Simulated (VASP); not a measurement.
# Which magnetic order does Mn2P take?, part 2 of 3

Wanted: the lowest of several collinear orders of Mn2P. The start is a cell from a database of measured crystal structures.

VASP 6.6.1, plane waves and PAW; the level of theory is named at each step.

Still holding for the runs below: The magnetic state follows from one typed start and may not be the lowest. The k-mesh is coarse for a metal.

So far. Step 2 (Magnetic order, start order fm, signs ++++++): The largest moment at the end is 2.60 μB, and the moments of the cell sum to 8.61 μB.

## Step 3: Magnetic order, start order AFM 1, signs ++---+

This step: LDA, spin-polarised, from moments of both signs; plane waves and PAW (Mn, P) (VASP 6.6.1).

Input file INCAR:

```
SYSTEM = Mn2P
PREC = Normal
ENCUT = 350
EDIFF = 1E-06
NELM = 150
ISMEAR = 0
SIGMA = 0.05
LREAL = .FALSE.
ALGO = Normal
GGA = CA
NBANDS = 42
ISPIN = 2
MAGMOM = 4 4 -4 -4 -4 4 0 0 0
LMAXMIX = 4
LORBIT = 11
LWAVE = .FALSE.
LCHARG = .TRUE.
KPAR = 2
AMIX = 0.2
BMIX = 1E-04
AMIX_MAG = 0.8
BMIX_MAG = 1E-04
```

Input file POSCAR:

```
Mn2P
1.0
    6.0740000000      0.0000000000      0.0000000000
   -3.0370000000      5.2602383026      0.0000000000
    0.0000000000      0.0000000000      3.4540000000
Mn P
6 3
Direct
    0.0000000000      0.2546000000      0.0000000000
    0.7454000000      0.7454000000      0.0000000000
    0.2546000000      0.0000000000      0.0000000000
    0.0000000000      0.5943000000      0.5000000000
    0.4057000000      0.4057000000      0.5000000000
    0.5943000000      0.0000000000      0.5000000000
    0.6666666667      0.3333333333      0.0000000000
    0.3333333333      0.6666666667      0.0000000000
    0.0000000000      0.0000000000      0.5000000000
```

Input file KPOINTS:

```
Automatic mesh
0
Gamma
3 3 5
0 0 0
```

PAW data sets: Mn and P (LDA family, release 64).

On the command line:

```
> mpirun -np 2 vasp_std
```

Log:

```text
[... set-up lines as in an earlier step ...]
 entering main loop
       N       E                     dE             d eps       ncg     rms          rms(c)
DAV:   1     0.457100128932E+03    0.45710E+03   -0.16300E+04  2016   0.118E+03
DAV:   2    -0.334790939093E+02   -0.49058E+03   -0.47058E+03  2016   0.384E+02
DAV:   3    -0.857387617929E+02   -0.52260E+02   -0.47171E+02  3040   0.157E+02
DAV:   4    -0.900427714699E+02   -0.43040E+01   -0.40417E+01  3232   0.510E+01
DAV:   5    -0.902797911509E+02   -0.23702E+00   -0.23338E+00  3264   0.119E+01    0.361E+01
DAV:   6    -0.842990199276E+02    0.59808E+01   -0.46192E+01  3688   0.782E+01    0.274E+01
DAV:   7    -0.882448239934E+02   -0.39458E+01   -0.46785E+01  3724   0.987E+01    0.354E+01
DAV:   8    -0.828522512429E+02    0.53926E+01   -0.18053E+01  3676   0.486E+01    0.142E+01
DAV:   9    -0.826179270013E+02    0.23432E+00   -0.77214E+00  3784   0.335E+01    0.124E+01
DAV:  10    -0.822059264439E+02    0.41200E+00   -0.14251E+00  3586   0.147E+01    0.658E+00
DAV:  11    -0.823489794077E+02   -0.14305E+00   -0.82837E-01  3682   0.126E+01    0.743E+00
DAV:  12    -0.822320584184E+02    0.11692E+00   -0.59151E-01  3712   0.972E+00    0.355E+00
DAV:  13    -0.822922896227E+02   -0.60231E-01   -0.27048E-01  3808   0.662E+00    0.222E+00
DAV:  14    -0.823098927220E+02   -0.17603E-01   -0.84013E-02  3566   0.309E+00    0.155E+00
DAV:  15    -0.823226575355E+02   -0.12765E-01   -0.62274E-02  3716   0.253E+00    0.110E+00
DAV:  16    -0.823394682224E+02   -0.16811E-01   -0.96139E-02  3836   0.299E+00    0.833E-01
DAV:  17    -0.823466782418E+02   -0.72100E-02   -0.23030E-02  3436   0.130E+00    0.776E-01
DAV:  18    -0.823485063884E+02   -0.18281E-02   -0.16627E-03  3098   0.357E-01    0.768E-01
DAV:  19    -0.823594184201E+02   -0.10912E-01   -0.47241E-02  3930   0.198E+00    0.735E-01
DAV:  20    -0.823766326364E+02   -0.17214E-01   -0.11376E-01  3868   0.334E+00    0.763E-01
DAV:  21    -0.823791722210E+02   -0.25396E-02   -0.54152E-03  3234   0.623E-01    0.724E-01
DAV:  22    -0.823939235109E+02   -0.14751E-01   -0.21675E-01  3890   0.507E+00    0.710E-01
DAV:  23    -0.823861727308E+02    0.77508E-02   -0.91261E-02  3922   0.347E+00    0.667E-01
DAV:  24    -0.823953901558E+02   -0.92174E-02   -0.93520E-02  3840   0.356E+00    0.402E-01
DAV:  25    -0.823964904477E+02   -0.11003E-02   -0.57255E-03  3348   0.664E-01    0.261E-01
DAV:  26    -0.823973128122E+02   -0.82236E-03   -0.51291E-03  3792   0.754E-01    0.144E-01
DAV:  27    -0.823977202834E+02   -0.40747E-03   -0.15098E-02  3844   0.135E+00    0.151E-01
DAV:  28    -0.823975846138E+02    0.13567E-03   -0.13198E-03  3382   0.331E-01    0.165E-01
DAV:  29    -0.823977100577E+02   -0.12544E-03   -0.75235E-04  3364   0.325E-01    0.953E-02
DAV:  30    -0.823977708159E+02   -0.60758E-04   -0.51279E-04  3782   0.240E-01    0.375E-02
DAV:  31    -0.823977892463E+02   -0.18430E-04   -0.15941E-04  3736   0.129E-01    0.137E-02
DAV:  32    -0.823977878598E+02    0.13865E-05   -0.14106E-05  2796   0.466E-02    0.156E-02
DAV:  33    -0.823977901095E+02   -0.22497E-05   -0.10639E-05  1964   0.423E-02    0.780E-03
DAV:  34    -0.823977906907E+02   -0.58119E-06   -0.32455E-06  1142   0.181E-02
   1 F= -.82397791E+02 E0= -.82394011E+02  d E =-.755983E-02  mag=    -3.0670
```

Elapsed: 61 s, on 2 MPI ranks of AMD EPYC 7R43, shared host; peak memory 0.26 GiB; 2 min of CPU time.

Parts of OUTCAR (step 3):

```text
The static configuration has the point symmetry D_3h.

 Found     12 irreducible k-points:

   k-points           NKPTS =     12   k-points in BZ     NKDIM =     12   number of bands    NBANDS=     42

   NELECT =      57.0000    total number of electrons

 E-fermi :   7.8859

 spin component 1
 k-point     1 :       0.0000    0.0000    0.0000
  band No.  band energies     occupation
    ...
     22       6.6622      1.00000
     23       6.8231      1.00000
     24       7.2021      1.00000
     25       7.5663      1.00000
     26       7.6904      1.00000
     27       7.9271      0.12196
     28       8.0835      0.00000
     29       8.1195      0.00000
     30       8.3038      0.00000
     31       8.6292      0.00000
    ...

 k-point     2 :       0.3333    0.0000    0.0000
  band No.  band energies     occupation
    ...
     23       7.0418      1.00000
     24       7.1556      1.00000
     25       7.3589      1.00000
     26       7.5085      1.00000
     27       7.7537      0.99991
     28       8.0695      0.00000
     29       8.2354      0.00000
     30       8.4659      0.00000
     31       8.4839      0.00000
     32       8.6581      0.00000
    ...

 k-point     3 :       0.0000    0.3333    0.0000
  band No.  band energies     occupation
    ...
     23       6.9345      1.00000
     24       7.3285      1.00000
     25       7.4659      1.00000
     26       7.6898      1.00000
     27       7.7289      1.00000
     28       8.0412      0.00001
     29       8.2199      0.00000
     30       8.3378      0.00000
     31       8.6370      0.00000
     32       8.6494      0.00000
    ...

 k-point     4 :       0.3333    0.3333    0.0000
  band No.  band energies     occupation
    ...
     23       7.1212      1.00000
     24       7.3202      1.00000
     25       7.3317      1.00000
     26       7.5075      1.00000
     27       7.5976      1.00000
     28       7.9175      0.18586
     29       8.4214      0.00000
     30       8.5472      0.00000
     31       8.6389      0.00000
     32       8.7010      0.00000
    ...

  Total      -17.0661934    -17.1272846    -14.8375216      0.0000000      0.0000000      0.0000000
  in kB     -247.7677096   -248.6546343   -215.4117591      0.0000000      0.0000000      0.0000000
  external PRESSURE =    -237.2780343 kB  Pullay stress =       0.0000000 kB

 POSITION                                       TOTAL-FORCE (eV/Angst)
 -----------------------------------------------------------------------------------
     -0.77322      1.33926      0.00000        -0.098166      0.103759      0.000000
      2.26378      3.92098      0.00000        -0.098166     -0.103759      0.000000
      1.54644      0.00000      0.00000         0.124190     -0.000000      0.000000
     -1.80489      3.12616      1.72700        -0.120714     -0.077922      0.000000
      1.23211      2.13408      1.72700        -0.120714      0.077922      0.000000
      3.60978      0.00000      1.72700         0.031481     -0.000000      0.000000
      3.03700      1.75341      0.00000         0.038861      0.114860      0.000000
     -0.00000      3.50683      0.00000         0.038861     -0.114860      0.000000
      0.00000      0.00000      1.72700         0.204367     -0.000000      0.000000
 -----------------------------------------------------------------------------------
    total drift:                               -0.000381      0.000159     -0.000036

  FREE ENERGIE OF THE ION-ELECTRON SYSTEM (eV)
  ---------------------------------------------------
  free  energy   TOTEN  =       -82.3977906907 eV

  energy  without entropy=      -82.3902308568  energy(sigma->0) =      -82.39401077

 total charge
# of ion       s       p       d       tot
------------------------------------------
    1        0.327   0.433   5.264   6.024
    2        0.327   0.433   5.264   6.024
    3        0.327   0.434   5.264   6.026
    4        0.279   0.340   5.090   5.709
    5        0.279   0.340   5.090   5.709
    6        0.281   0.343   5.077   5.701
    7        0.998   1.471   0.000   2.470
    8        0.998   1.471   0.000   2.470
    9        0.990   1.499   0.000   2.489
--------------------------------------------------
tot          4.807   6.764  31.048  42.620

 magnetization (x)
# of ion       s       p       d       tot
------------------------------------------
    1       -0.002  -0.003  -0.742  -0.747
    2       -0.002  -0.003  -0.742  -0.747
    3        0.009   0.016   0.879   0.904
    4       -0.016  -0.018  -2.519  -2.553
    5       -0.016  -0.018  -2.519  -2.553
    6        0.015   0.023   2.615   2.653
    7        0.001   0.021   0.000   0.022
    8        0.001   0.021   0.000   0.022
    9        0.001   0.011   0.000   0.012
--------------------------------------------------
tot         -0.009   0.050  -3.028  -2.987

[... 6 parts as in an earlier step ...]

[... 10 further parts left out ...]
```

Numbers from this step:

```
electronic cycles                                 : 34
free energy (TOTEN)                               : -82.3978 eV
energy at zero smearing                           : -82.3940 eV
Fermi energy                                      : 7.886 eV
moment of the cell, from the last line of the log : -3.07 μB
```

Spin moment in the PAW sphere by atom:

```tsv
atom	spin moment in the PAW sphere (μB)
Mn1	-0.75
Mn2	-0.75
Mn3	0.90
Mn4	-2.55
Mn5	-2.55
Mn6	2.65
P7	0.02
P8	0.02
P9	0.01
```

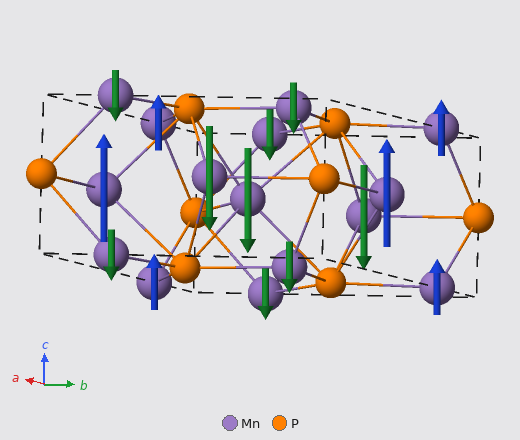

Spin moment in the PAW sphere as arrows, the longest 2.65 μB. Up and down stand for the sign. Arrows give size and sign along the axis of quantisation, drawn up and down the page. Each arrow also spans its atom, so small moments look longer than they are. The two directions have two colours. Some periodic images of atoms are drawn too.

Force by atom:

```tsv
atom	x (eV/Å)	y (eV/Å)	z (eV/Å)	size
Mn1	-0.098	0.104	0.000	0.143
Mn2	-0.098	-0.104	0.000	0.143
Mn3	0.124	0.000	0.000	0.124
Mn4	-0.121	-0.078	0.000	0.144
Mn5	-0.121	0.078	0.000	0.144
Mn6	0.031	0.000	0.000	0.031
P7	0.039	0.115	0.000	0.121
P8	0.039	-0.115	0.000	0.121
P9	0.204	0.000	0.000	0.204
```

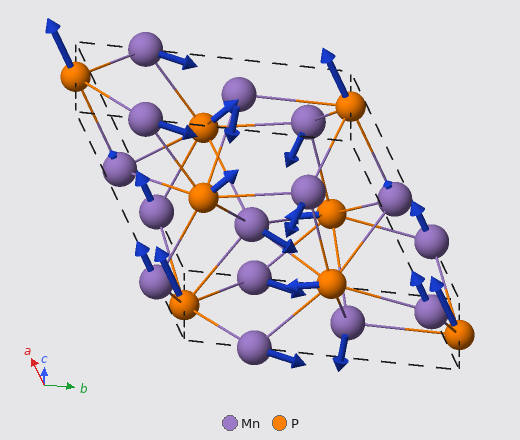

Force as arrows, the longest 0.204 eV/Å. Some periodic images of atoms are drawn too.

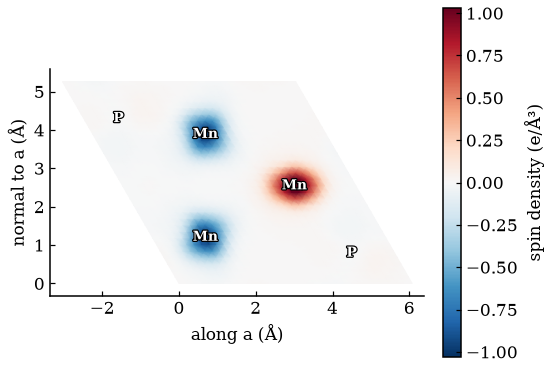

Spin density in the ab plane at fractional z = 0.000, with atoms of Mn and P within 0.2 Å of it. The map starts off the cell's origin, so that atoms lie inside it.

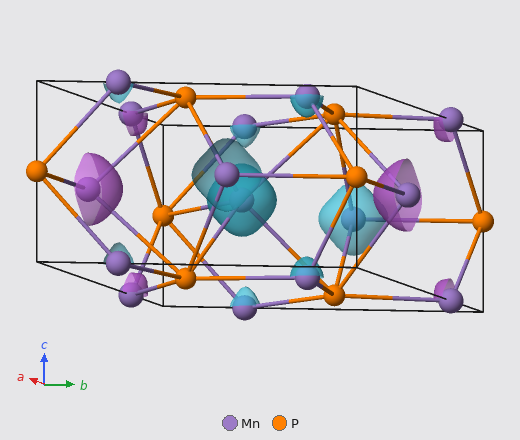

Surfaces of spin density = ±0.73 e/Å³, which hold about 50 % of the integral of its size. The two colours are the two signs.

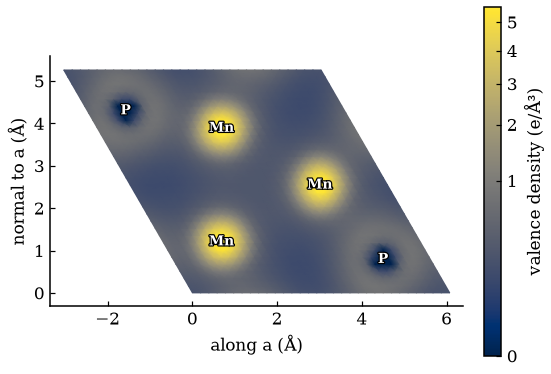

Valence density in the ab plane at fractional z = 0.000, with atoms of Mn and P within 0.2 Å of it. It is the smooth field of the valence electrons, not physical close to the nuclei. The map starts off the cell's origin, so that atoms lie inside it. The colour scale is stretched toward low values.

The largest moment at the end is 2.65 μB, and the moments of the cell sum to -3.07 μB.

## Step 4: Magnetic order, start order AFM 2, signs +++---

Changes to INCAR since step 3:

```diff
@@ -12,3 +12,3 @@
 ISPIN = 2
-MAGMOM = 4 4 -4 -4 -4 4 0 0 0
+MAGMOM = 4 4 4 -4 -4 -4 0 0 0
 LMAXMIX = 4
@@ -16,3 +16,3 @@
 LWAVE = .FALSE.
-LCHARG = .TRUE.
+LCHARG = .FALSE.
 KPAR = 2
```

POSCAR is that of step 3.

KPOINTS is that of step 3.

On the command line:

```
> mpirun -np 2 vasp_std
```

Log:

```text
[... set-up lines as in an earlier step ...]
 entering main loop
       N       E                     dE             d eps       ncg     rms          rms(c)
DAV:   1     0.456391394016E+03    0.45639E+03   -0.16146E+04  1512   0.116E+03
DAV:   2    -0.335040048228E+02   -0.48990E+03   -0.46998E+03  1512   0.385E+02
DAV:   3    -0.860927152848E+02   -0.52589E+02   -0.47415E+02  2282   0.157E+02
DAV:   4    -0.904881094404E+02   -0.43954E+01   -0.41056E+01  2454   0.514E+01
[...]
DAV:  26    -0.823255595849E+02    0.29397E-05   -0.15771E-05  2440   0.468E-02    0.174E-02
DAV:  27    -0.823255620544E+02   -0.24696E-05   -0.13975E-06   930   0.267E-02    0.642E-03
DAV:  28    -0.823255625369E+02   -0.48241E-06   -0.22217E-06  1106   0.152E-02
   1 F= -.82325563E+02 E0= -.82320656E+02  d E =-.981374E-02  mag=    -8.6074
```

Run time: 40 s. Hardware: 2 MPI ranks; peak memory 0.25 GiB; 77 s of CPU time.

Parts of OUTCAR (step 4):

```text
  Total      -16.7276499    -16.7276499    -16.9143819      0.0000000      0.0000000      0.0000000
  in kB     -242.8527197   -242.8527197   -245.5637033      0.0000000      0.0000000      0.0000000
  external PRESSURE =    -243.7563809 kB  Pullay stress =       0.0000000 kB

 POSITION                                       TOTAL-FORCE (eV/Angst)
 -----------------------------------------------------------------------------------
     -0.77322      1.33926      0.00000         0.230493     -0.399226     -0.000000
      2.26378      3.92098      0.00000         0.230493      0.399226      0.000000
      1.54644      0.00000      0.00000        -0.460987     -0.000000     -0.000000
     -1.80489      3.12616      1.72700        -0.084328      0.146060     -0.000000
      1.23211      2.13408      1.72700        -0.084328     -0.146060      0.000000
      3.60978      0.00000      1.72700         0.168656     -0.000000     -0.000000
      3.03700      1.75341      0.00000         0.000000     -0.000000     -0.000000
     -0.00000      3.50683      0.00000         0.000000     -0.000000     -0.000000
      0.00000      0.00000      1.72700         0.000000      0.000000     -0.000000
 -----------------------------------------------------------------------------------
    total drift:                                0.000091      0.000157     -0.000036

  FREE ENERGIE OF THE ION-ELECTRON SYSTEM (eV)
  ---------------------------------------------------
  free  energy   TOTEN  =       -82.3255625369 eV

  energy  without entropy=      -82.3157487925  energy(sigma->0) =      -82.32065566

 magnetization (x)
# of ion       s       p       d       tot
------------------------------------------
    1        0.007   0.011  -0.244  -0.227
    2        0.007   0.011  -0.244  -0.227
    3        0.007   0.011  -0.244  -0.227
    4       -0.019  -0.017  -2.560  -2.596
    5       -0.019  -0.017  -2.560  -2.596
    6       -0.019  -0.017  -2.560  -2.596
    7       -0.000   0.045   0.000   0.045
    8       -0.000   0.045   0.000   0.045
    9        0.000   0.028   0.000   0.028
--------------------------------------------------
tot         -0.035   0.099  -8.412  -8.349

[... 2 parts as in an earlier step ...]

[... 1 further part left out ...]
[key lines of the parts left out:]
E-fermi :   7.9560
```

Spin moment in the PAW sphere by atom:

```tsv
atom	spin moment in the PAW sphere (μB)
Mn1	-0.23
Mn2	-0.23
Mn3	-0.23
Mn4	-2.60
Mn5	-2.60
Mn6	-2.60
P7	0.04
P8	0.04
P9	0.03
```

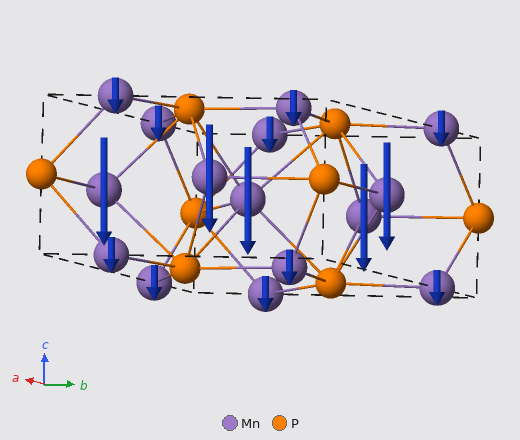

Spin moment in the PAW sphere as arrows, the longest 2.60 μB. Up and down stand for the sign. Arrows give size and sign along the axis of quantisation, drawn up and down the page. Each arrow also spans its atom, so small moments look longer than they are. Some periodic images of atoms are drawn too.

The largest moment at the end is 2.60 μB, and the moments of the cell sum to -8.61 μB.

## Step 5: Magnetic order, start order AFM 3, signs ++-+--

Changes to INCAR since step 4:

```diff
@@ -12,3 +12,3 @@
 ISPIN = 2
-MAGMOM = 4 4 4 -4 -4 -4 0 0 0
+MAGMOM = 4 4 -4 4 -4 -4 0 0 0
 LMAXMIX = 4
```

POSCAR is that of step 4.

KPOINTS is that of step 4.

On the command line:

```
> mpirun -np 2 vasp_std
```

Log:

```text
[... set-up lines as in an earlier step ...]
 entering main loop
       N       E                     dE             d eps       ncg     rms          rms(c)
DAV:   1     0.452455309576E+03    0.45246E+03   -0.16154E+04  2520   0.117E+03
DAV:   2    -0.343842098191E+02   -0.48684E+03   -0.46762E+03  2520   0.385E+02
DAV:   3    -0.859582417046E+02   -0.51574E+02   -0.46585E+02  3812   0.155E+02
DAV:   4    -0.901740315188E+02   -0.42158E+01   -0.39752E+01  4028   0.508E+01
[...]
DAV:  38    -0.823977953979E+02   -0.36060E-05   -0.12983E-04  4642   0.110E-01    0.338E-02
DAV:  39    -0.823977915471E+02    0.38508E-05   -0.90791E-05  4482   0.879E-02    0.145E-02
DAV:  40    -0.823977920665E+02   -0.51935E-06   -0.75157E-06  2486   0.367E-02
   1 F= -.82397792E+02 E0= -.82394005E+02  d E =-.757399E-02  mag=    -3.0676
```

Wall time 88 s (2 MPI ranks); peak memory 0.28 GiB; 2.9 min of CPU time.

Parts of OUTCAR (step 5):

```text
  Total      -17.1094671    -17.0789537    -14.8291085     -0.0226133      0.0000000      0.0000000
  in kB     -248.3959585   -247.9529632   -215.2896163     -0.3283005      0.0000000      0.0000000
  external PRESSURE =    -237.2128460 kB  Pullay stress =       0.0000000 kB

 POSITION                                       TOTAL-FORCE (eV/Angst)
 -----------------------------------------------------------------------------------
     -0.77322      1.33926      0.00000        -0.061730      0.107153      0.000000
      2.26378      3.92098      0.00000        -0.041139     -0.137032      0.000000
      1.54644      0.00000      0.00000         0.139157     -0.032888      0.000000
     -1.80489      3.12616      1.72700        -0.014986      0.027043      0.000000
      1.23211      2.13408      1.72700         0.126581     -0.066597      0.000000
      3.60978      0.00000      1.72700        -0.006683     -0.142642      0.000000
      3.03700      1.75341      0.00000        -0.118432     -0.024854      0.000000
     -0.00000      3.50683      0.00000         0.078734      0.090542      0.000000
      0.00000      0.00000      1.72700        -0.101502      0.179275      0.000000
 -----------------------------------------------------------------------------------
    total drift:                               -0.000060      0.000530     -0.000036

  FREE ENERGIE OF THE ION-ELECTRON SYSTEM (eV)
  ---------------------------------------------------
  free  energy   TOTEN  =       -82.3977920665 eV

  energy  without entropy=      -82.3902180799  energy(sigma->0) =      -82.39400507

 magnetization (x)
# of ion       s       p       d       tot
------------------------------------------
    1        0.009   0.016   0.876   0.901
    2       -0.002  -0.003  -0.741  -0.746
    3       -0.002  -0.003  -0.740  -0.745
    4        0.015   0.023   2.615   2.653
    5       -0.016  -0.018  -2.519  -2.553
    6       -0.016  -0.018  -2.519  -2.553
    7        0.001   0.021   0.000   0.022
    8        0.001   0.021   0.000   0.022
    9        0.001   0.011   0.000   0.012
--------------------------------------------------
tot         -0.009   0.050  -3.028  -2.987

[... 1 part as in an earlier step ...]

[... 2 further parts left out ...]
[key lines of the parts left out:]
E-fermi :   7.8858
```

The largest moment at the end is 2.65 μB, and the moments of the cell sum to -3.07 μB.

[end of part 2 of 3]

[Lines on the potential files, build, host, timing and source positions are cut from VASP's logs without a mark.]

[Logs are printed without paths, hosts, clocks, repeated set-up lines and the standing remarks that a program may print on its own settings, such as how far it seeks lower states.]

[Hosts, paths, dates, database ids (printed as entryN), source tags and the programs' standing remarks are cut or masked in the printed files.]

[Runs that stopped without an error message from VASP are left out.]

[In band tables of VASP the shares of atoms and orbitals are scaled to a sum of 1 inside the atoms' spheres.]
